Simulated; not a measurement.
# Geometry relaxation of SiO₂ (part 1 of 2)

System: SiO₂ (P3₂21, 9 atoms in the cell).
Method: DFT, PBE, plane-wave PAW, default files, scalar-relativistic, PAW set soft_1, no spin polarisation.

The structure derives from an entry of the Crystallography Open Database. It belongs to a series of runs on one base structure; here: ions relaxed at fixed cell. Figures and captions count atoms from 1; the log counts them from 0 in places.

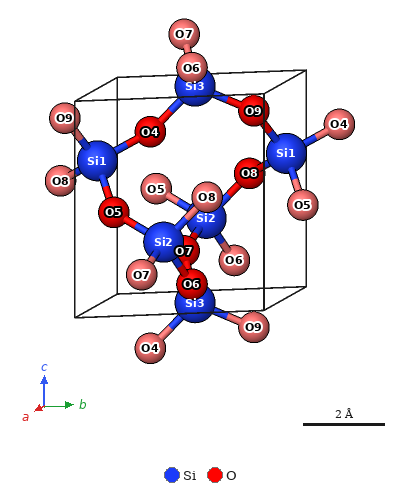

**Figure 1.** The structure as given in the input (ball-and-stick view of the cell of the calculation, seen slightly off an axis; neighbours outside the cell are drawn fainter; atoms are numbered from 1 in the order of the input). Near neighbours in the crystal (not all of them lie inside the picture): Si has 4 O at 1.61 Å; O has 2 Si at 1.61 Å.

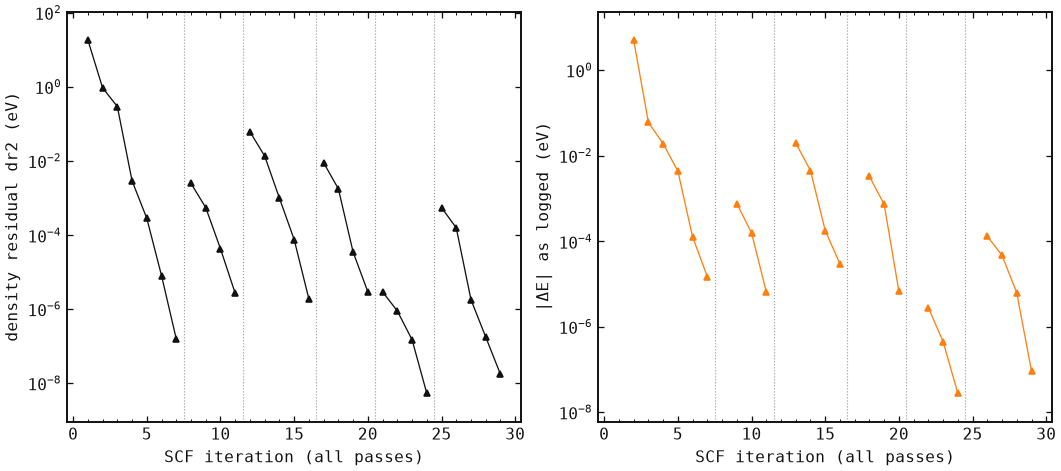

**Figure 2.** Convergence of the self-consistent field: density residual dr2 and size of the energy change against the SCF iteration. The dotted lines part the SCF passes of the relaxation: geometry steps, rejected trials and re-solves on a re-selected basis. The 6 passes take 4 to 7 iterations each, 29 in all.

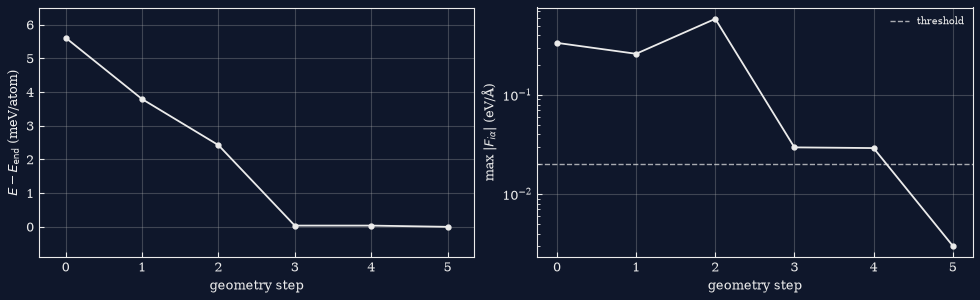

**Figure 3.** Progress of the relaxation, step by step (the first geometry is step 0 here and step 1 in the log).

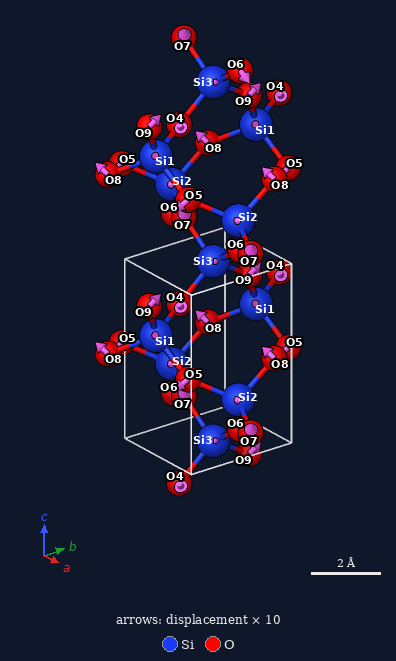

**Figure 4.** The starting structure with the displacements as pink arrows, magnified 10 times (ball-and-stick view of the cell of the calculation, repeated 1 × 1 × 2, with bonded neighbours outside it, seen slightly off an axis). Over 5 geometry steps the energy falls by 5.6 meV per atom. The largest force component goes from 0.34 to 0.003 eV/Å. The largest moves, 0.056 Å, are those of O4, O5, O6, O7, O8 and O9. Largest moves by element: O 0.056 Å, Si 0.019 Å. The cell doesn't change. Among the contacts that change: Si1–O4 1.607 → 1.623 Å, Si1–O5 1.613 → 1.628 Å. Among the angles that change: Si1–O4–Si3 143.6° → 140.8°. The space group stays P3_221 (No. 154). (Atoms are counted from 1 in the order of the input.)

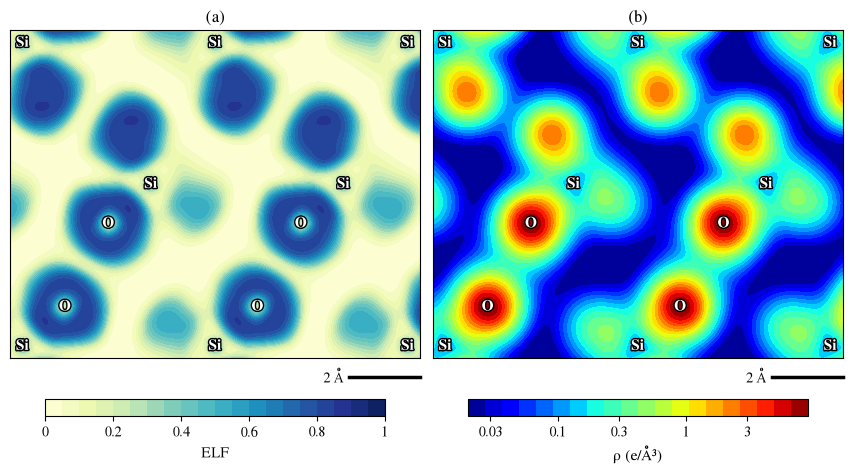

**Figure 5.** (a) ELF; (b) valence charge density (pseudo) on the (110) plane of the conventional cell. Atoms in the plane: Si and O. Away from the nuclei the density in this plane falls to 0.009 e/Å³ at its lowest. In a PAW calculation such maps are meaningful between the atoms, not at the nuclei.

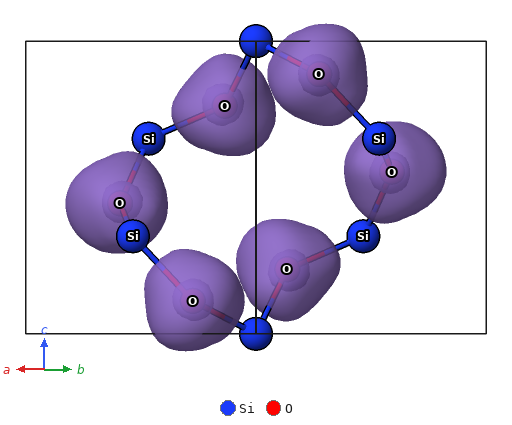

**Figure 6.** Isosurface of the ELF at 0.7 (purple), seen along [110]. Only the valence region is drawn (cores and ρ < 0.01 e/Å³ removed). Sticks mark near contacts. The outline is the cell set on symmetry axes. Along the contacts the grid gives the following. Si–O (1.62 Å): the ELF peaks at about 0.85 between the atoms (a polar covalent bond).

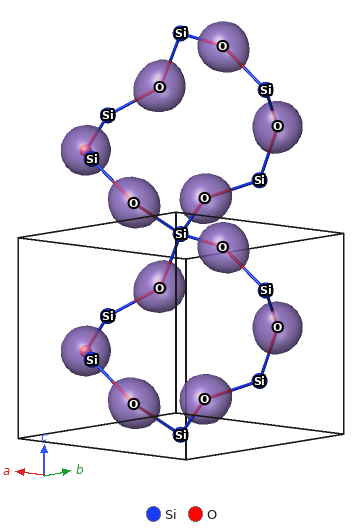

**Figure 7.** Isosurface of the valence pseudo-density at 1.5 e/Å³ (purple), seen at an oblique angle. Sticks mark near contacts. The outline is the cell set on symmetry axes. At this value the density breaks into separate islands; it holds about 50 % of the electrons treated as valence. It is pinched off along the Si–O (1.62 Å) contacts. On the grid the lowest density along these lines, outside the cores, is 1 e/Å³ (Si–O, 1.62 Å).

The input and output of the run follow.

**Input file**
```yaml
crystal:
  lattice:
    - [4.91636, 0.0, 0.0]
    - [-2.45818, 4.2576926541, 0.0]
    - [0.0, 0.0, 5.4084]
  atoms:
    - { symbol: Si, position: [0.46973, 0.0, 0.6666666667] }
    - { symbol: Si, position: [0.0, 0.46973, 0.3333333333] }
    - { symbol: Si, position: [0.53027, 0.53027, 0.0] }
    - { symbol: O, position: [0.41354, 0.26758, 0.78558] }
    - { symbol: O, position: [0.73242, 0.14596, 0.4522466667] }
    - { symbol: O, position: [0.85404, 0.58646, 0.1189133333] }
    - { symbol: O, position: [0.26758, 0.41354, 0.21442] }
    - { symbol: O, position: [0.14596, 0.73242, 0.5477533333] }
    - { symbol: O, position: [0.58646, 0.85404, 0.8810866667] }
kpoints:
  mp_grid: { grid: [6, 6, 5] }
scf:
  occupations: { method: fermi_dirac, width: 0.01 }
hamiltonian:
  xc: pbe
  pseudopotentials: { kind: paw, paw: { folder: soft_1 } }
output:
  forces: true
  stress: true
  populations: true
  efg: { quadrupole_moments_barn: { O: -0.02558 }, contact_densities: true }
  write_density: true
  write_potential: true
  elf: true
  volumetric_format: npy
relax:
  f_tol: 0.02
  max_steps: 60
```

Command:
```bash
dft run input.yaml --threads 2 --pin off --max-ram 4096MiB --backend cpu --events-out ev --progress --plain --runs-dir out
```

**Log**
```
Warning: output.stress: scf.convergence.dr2_threshold = 1e-7 eV (the SCF's general default) is looser than the 9e-10 eV advised for a printed stress (1e-10 eV for each atom of the cell: 9). What an SCF threshold leaves in a stress goes as its square root, and in the free energy as the threshold itself, and one threshold admits the most on a small cell: of the crystals measured, under no hybrid functional and no lock of the moments, on runs that ended without the residual-converged pass, on stresses that held no estimate of that error, the worst erred by over 100 MPa in a component at 1e-7 eV an atom and by under 5 at 1e-10. Every solve of this run answers to scf.convergence.dr2_threshold, and the tensor of one is reported: a single SCF on the reported geometry and on this run's grids (its basis.xc_grid and basis.ecutrho_ratio typed), with scf.convergence.dr2_threshold at 9e-10 eV or tighter, prints it and tightens no other solve. Else set scf.convergence.dr2_threshold to 9e-10 eV or tighter. The threshold is an SCF's pass mark: one that does not reach it within its budget of iterations ends unconverged, or closes short of it on a stop that the run arms, and scf.convergence.dr2_threshold's page says what that costs each kind of run
Engine: dft, aarch64-unknown-linux-gnu
Pseudopotentials: kind: paw
Pseudopotential: Si, paw, valence charge 4, recommended cutoff 420 eV (normal), [file]
Pseudopotential: O, paw, valence charge 6, recommended cutoff 420 eV (normal), [file]
Functional definition: PBE
  parameter kappa = 0.804
  parameter beta = 0.06672455060314922
  exchange = pbe_x(kappa = kappa, mu = beta*pi^2/3)
  correlation = pbe_c(beta = beta)
Crystal: 9 atoms, lattice volume = 113.211 Å³
Basis set: ecut = 420 eV, 2209 PW (Γ), exchange–correlation on 72×72×80 points (8 copies of the dense FFT grid, shifted against one another)
Bands: 33, of which v1, the nominal top of the filled ones, is band 24 counted from 1 (23 counted from 0)
Symmetry: 6 space group operations
Space group: P3221 (ITA 154), of the structure as read, at distance tolerance 4.8e-5 Å
k-points: 27 of 180 (time reversal used)
Non-local potential: Si, projectors of the file, l = 0: 2, l = 1: 2, l = 2: 1
Non-local potential: O, projectors of the file, l = 0: 2, l = 1: 2, l = 2: 1
PAW form: soft (Blöchl's): semilocal exchange-correlation on the pseudo side does not see the compensation charge
PAW one-centre angular grid: Si, 110 points (default); XC on 64 Gauss nodes
PAW one-centre angular grid: O, 110 points (default); XC on 64 Gauss nodes
Initial density: superposition of atomic densities (chi_scale 0.1, normalization cell, long waves kept (reshape's long-wave potential 0.01 eV rms))
Initial wavefunctions: pseudopotential atomic-orbital guess
Functional: x = pbe(κ = 0.804, μ = 0.2195149727645171), c = pbe(β = 0.06672455060314922)
SCF iter   1: F=—  HF=-5327.298877 eV  |F-HF|=—  |Δ(HF+E_count)|=         —  Δρ=1.35e-1  dr2=1.84e1  ethr=3.10e-3  ⟨swp⟩=7.0  Hψ=4655  notcnv=0
preconditioner: auto → Resta (q_TF=auto, 2.365 Å⁻¹)  ε∞=2.8  [insulator: Δε(μ)=7.394 eV  Ē_g=18.249 eV  σ=0.010 eV  W_gap=1.00  n_scr=22 (ndim 8)  ℏωp=24.2 eV  f_vac=0.003  D(μ)=0.00/eV (n_scr^D=0)  ε∞_Penn≈2.8]
SCF iter   2: F=—  HF=-5322.203436 eV  |F-HF|=—  |Δ(HF+E_count)|=    5.10e0  Δρ=4.38e-2  dr2=9.37e-1  ethr=3.10e-3  ⟨swp⟩=4.0  Hψ=2361  notcnv=0  defer=70
SCF iter   3: F=—  HF=-5322.143524 eV  |F-HF|=—  |Δ(HF+E_count)|=   5.99e-2  Δρ=2.18e-2  dr2=2.92e-1  ethr=1.95e-3  ⟨swp⟩=2.0  Hψ=994  notcnv=0  defer=70
SCF iter   4: F=—  HF=-5322.162620 eV  |F-HF|=—  |Δ(HF+E_count)|=   1.91e-2  Δρ=1.72e-3  dr2=2.90e-3  ethr=6.09e-4  ⟨swp⟩=3.0  Hψ=1640  notcnv=0  defer=70
SCF iter   5: F=—  HF=-5322.166956 eV  |F-HF|=—  |Δ(HF+E_count)|=   4.34e-3  Δρ=5.51e-4  dr2=2.81e-4  ethr=6.04e-6  ⟨swp⟩=3.5  Hψ=1894  notcnv=0  defer=70
SCF iter   6: F=—  HF=-5322.167081 eV  |F-HF|=—  |Δ(HF+E_count)|=   1.26e-4  Δρ=7.48e-5  dr2=7.97e-6  ethr=5.86e-7  ⟨swp⟩=2.0  Hψ=1480  notcnv=0  defer=70
SCF iter   7: F=-5322.167096 eV  HF=-5322.167096 eV  |F-HF|=3.67e-7  |Δ(HF+E_count)|=   1.48e-5  Δρ=1.29e-5  dr2=1.56e-7  ethr=1.66e-8  ⟨swp⟩=11.0  Hψ=7323  notcnv=0
SCF 1 converged in 7 iterations: F = -5322.167096 eV  dr2 = 1.56e-7
  Residual-converged pass: ⟨swp⟩=1.0  Hψ=999  notcnv=0  max |occ|·‖R‖ = 7.0e-9 eV (tolerance 1.0e-8 eV)  dr2=1.56e-7  dr2_onsite=6.28e-9  max |Δocc| = 0.0e0
  greatest PAW one-centre occupation: 0.861 electrons in one spin orbital (limit 2), on the O atom at site 8 (counted from 0), in its partial waves of l = 0
relax step   1: F+E_penalty+E_count = -5322.16709640 eV  Δ(F+E_penalty+E_count) = +0.000e0 eV  max|allowed force component| = 3.351e-1 eV/Å  Δτ_max = 0.0000 Å  (7 SCF iters, dr2 threshold 1.00e-5 eV, accepted)
Initial density: handed on by an earlier stage of this run
Initial wavefunctions: those handed on with the density
iter 1 solved again at ethr=4.70e-6 eV; its pass at ethr=3.10e-3 eV (dr2=2.26e-3 eV) is discarded
SCF iter   1: F=—  HF=-5322.184392 eV  |F-HF|=—  |Δ(HF+E_count)|=         —  Δρ=1.76e-3  dr2=2.47e-3  ethr=4.70e-6  ⟨swp⟩=3.1  Hψ=3663  notcnv=0  defer=70
preconditioner: auto → Resta (q_TF=auto, 2.365 Å⁻¹)  ε∞=3.0  [insulator: Δε(μ)=5.964 eV  Ē_g=16.994 eV  σ=0.010 eV  W_gap=1.00  n_scr=22 (ndim 8)  ℏωp=24.2 eV  f_vac=0.109  D(μ)=0.00/eV (n_scr^D=0)  ε∞_Penn≈3.0]
SCF iter   2: F=—  HF=-5322.183637 eV  |F-HF|=—  |Δ(HF+E_count)|=   7.55e-4  Δρ=7.84e-4  dr2=5.46e-4  ethr=4.70e-6  ⟨swp⟩=2.9  Hψ=1574  notcnv=0  defer=70
SCF iter   3: F=—  HF=-5322.183480 eV  |F-HF|=—  |Δ(HF+E_count)|=   1.57e-4  Δρ=2.40e-4  dr2=4.24e-5  ethr=1.14e-6  ⟨swp⟩=2.0  Hψ=1300  notcnv=0  defer=70
SCF iter   4: F=-5322.183475 eV  HF=-5322.183473 eV  |F-HF|=1.19e-6  |Δ(HF+E_count)|=   6.53e-6  Δρ=6.21e-5  dr2=2.65e-6  ethr=1.46e-8  ⟨swp⟩=11.6  Hψ=8085  notcnv=0
SCF 2 converged in 4 iterations: F = -5322.183475 eV  dr2 = 2.65e-6
  greatest PAW one-centre occupation: 0.861 electrons in one spin orbital (limit 2), on the O atom at site 5 (counted from 0), in its partial waves of l = 0
relax step   2: F+E_penalty+E_count = -5322.18347454 eV  Δ(F+E_penalty+E_count) = -1.638e-2 eV  max|allowed force component| = 2.600e-1 eV/Å  Δτ_max = 0.0094 Å  (4 SCF iters, dr2 threshold 7.02e-6 eV, accepted)
SCF iter   1: F=—  HF=-5322.220111 eV  |F-HF|=—  |Δ(HF+E_count)|=         —  Δρ=8.58e-3  dr2=6.09e-2  ethr=1.20e-3  ⟨swp⟩=4.9  Hψ=2644  notcnv=0  defer=76
preconditioner: auto → Resta (q_TF=auto, 2.365 Å⁻¹)  ε∞=3.1  [insulator: Δε(μ)=5.809 eV  Ē_g=16.767 eV  σ=0.010 eV  W_gap=1.00  n_scr=22 (ndim 8)  ℏωp=24.2 eV  f_vac=0.101  D(μ)=0.00/eV (n_scr^D=0)  ε∞_Penn≈3.1]
SCF iter   2: F=—  HF=-5322.200415 eV  |F-HF|=—  |Δ(HF+E_count)|=   1.97e-2  Δρ=3.73e-3  dr2=1.35e-2  ethr=1.27e-4  ⟨swp⟩=3.5  Hψ=1789  notcnv=0  defer=76
SCF iter   3: F=—  HF=-5322.195933 eV  |F-HF|=—  |Δ(HF+E_count)|=   4.48e-3  Δρ=1.16e-3  dr2=9.88e-4  ethr=2.82e-5  ⟨swp⟩=3.0  Hψ=1613  notcnv=0  defer=76
SCF iter   4: F=—  HF=-5322.195756 eV  |F-HF|=—  |Δ(HF+E_count)|=   1.77e-4  Δρ=3.30e-4  dr2=7.52e-5  ethr=2.06e-6  ⟨swp⟩=2.0  Hψ=1466  notcnv=0  defer=76
SCF iter   5: F=-5322.195788 eV  HF=-5322.195785 eV  |F-HF|=2.51e-6  |Δ(HF+E_count)|=   2.95e-5  Δρ=4.29e-5  dr2=1.87e-6  ethr=8.80e-9  ⟨swp⟩=9.0  Hψ=7139  notcnv=0
SCF 3 converged in 5 iterations: F = -5322.195788 eV  dr2 = 1.87e-6
relax step   3: F+E_penalty+E_count = -5322.19578786 eV  Δ(F+E_penalty+E_count) = -1.231e-2 eV  max|allowed force component| = 5.853e-1 eV/Å  Δτ_max = 0.0463 Å  (5 SCF iters, dr2 threshold 4.22e-6 eV, accepted)
SCF iter   1: F=—  HF=-5322.221294 eV  |F-HF|=—  |Δ(HF+E_count)|=         —  Δρ=3.10e-3  dr2=8.89e-3  ethr=7.44e-5  ⟨swp⟩=4.0  Hψ=2424  notcnv=0  defer=81
preconditioner: auto → Resta (q_TF=auto, 2.365 Å⁻¹)  ε∞=3.1  [insulator: Δε(μ)=5.850 eV  Ē_g=16.819 eV  σ=0.010 eV  W_gap=1.00  n_scr=22 (ndim 8)  ℏωp=24.2 eV  f_vac=0.101  D(μ)=0.00/eV (n_scr^D=0)  ε∞_Penn≈3.1]
SCF iter   2: F=—  HF=-5322.218024 eV  |F-HF|=—  |Δ(HF+E_count)|=   3.27e-3  Δρ=1.32e-3  dr2=1.76e-3  ethr=1.85e-5  ⟨swp⟩=3.2  Hψ=1771  notcnv=0  defer=78
SCF iter   3: F=—  HF=-5322.217299 eV  |F-HF|=—  |Δ(HF+E_count)|=   7.25e-4  Δρ=2.32e-4  dr2=3.46e-5  ethr=3.66e-6  ⟨swp⟩=2.9  Hψ=1610  notcnv=0  defer=78
SCF iter   4: F=-5322.217293 eV  HF=-5322.217292 eV  |F-HF|=4.99e-7  |Δ(HF+E_count)|=   6.72e-6  Δρ=7.00e-5  dr2=2.91e-6  ethr=7.20e-8  ⟨swp⟩=11.6  Hψ=8190  notcnv=0
SCF 4 converged in 4 iterations: F = -5322.217293 eV  dr2 = 2.91e-6
relax step   4: F+E_penalty+E_count = -5322.21729282 eV  Δ(F+E_penalty+E_count) = -2.150e-2 eV  max|allowed force component| = 2.960e-2 eV/Å  Δτ_max = 0.0097 Å  (4 SCF iters, dr2 threshold 1.00e-4 eV, accepted)
iter 1 solved again at ethr=6.07e-9 eV; its pass at ethr=3.10e-3 eV (dr2=2.91e-6 eV) is discarded
SCF iter   1: F=—  HF=-5322.217290 eV  |F-HF|=—  |Δ(HF+E_count)|=         —  Δρ=7.01e-5  dr2=2.91e-6  ethr=6.07e-9  ⟨swp⟩=1.1  Hψ=2443  notcnv=0  defer=74
preconditioner: auto → Resta (q_TF=auto, 2.365 Å⁻¹)  ε∞=3.1  [insulator: Δε(μ)=5.847 eV  Ē_g=16.816 eV  σ=0.010 eV  W_gap=1.00  n_scr=22 (ndim 8)  ℏωp=24.2 eV  f_vac=0.101  D(μ)=0.00/eV (n_scr^D=0)  ε∞_Penn≈3.1]
SCF iter   2: F=—  HF=-5322.217293 eV  |F-HF|=—  |Δ(HF+E_count)|=   2.77e-6  Δρ=3.59e-5  dr2=8.90e-7  ethr=6.07e-9  ⟨swp⟩=2.0  Hψ=1302  notcnv=0  defer=74
SCF iter   3: F=—  HF=-5322.217293 eV  |F-HF|=—  |Δ(HF+E_count)|=   4.48e-7  Δρ=1.35e-5  dr2=1.49e-7  ethr=1.85e-9  ⟨swp⟩=2.7  Hψ=1489  notcnv=0  defer=74
SCF iter   4: F=-5322.217293 eV  HF=-5322.217293 eV  |F-HF|=5.87e-9  |Δ(HF+E_count)|=   2.77e-8  Δρ=2.37e-6  dr2=5.32e-9  ethr=2.08e-10  ⟨swp⟩=9.0  Hψ=5776  notcnv=0
SCF 5 converged in 4 iterations: F = -5322.217293 eV  dr2 = 5.32e-9
relax step   5: F+E_penalty+E_count = -5322.21729329 eV  Δ(F+E_penalty+E_count) = -4.736e-7 eV  max|allowed force component| = 2.912e-2 eV/Å  Δτ_max = 0.0000 Å  (4 SCF iters, accepted)
```

Time and hardware: the run behind this (9 atoms in its input) needed 51 s on 2 threads of Arm Neoverse N1, with a peak memory of 0.4 GiB. The host was shared, so the time is rough. The program was a development build.
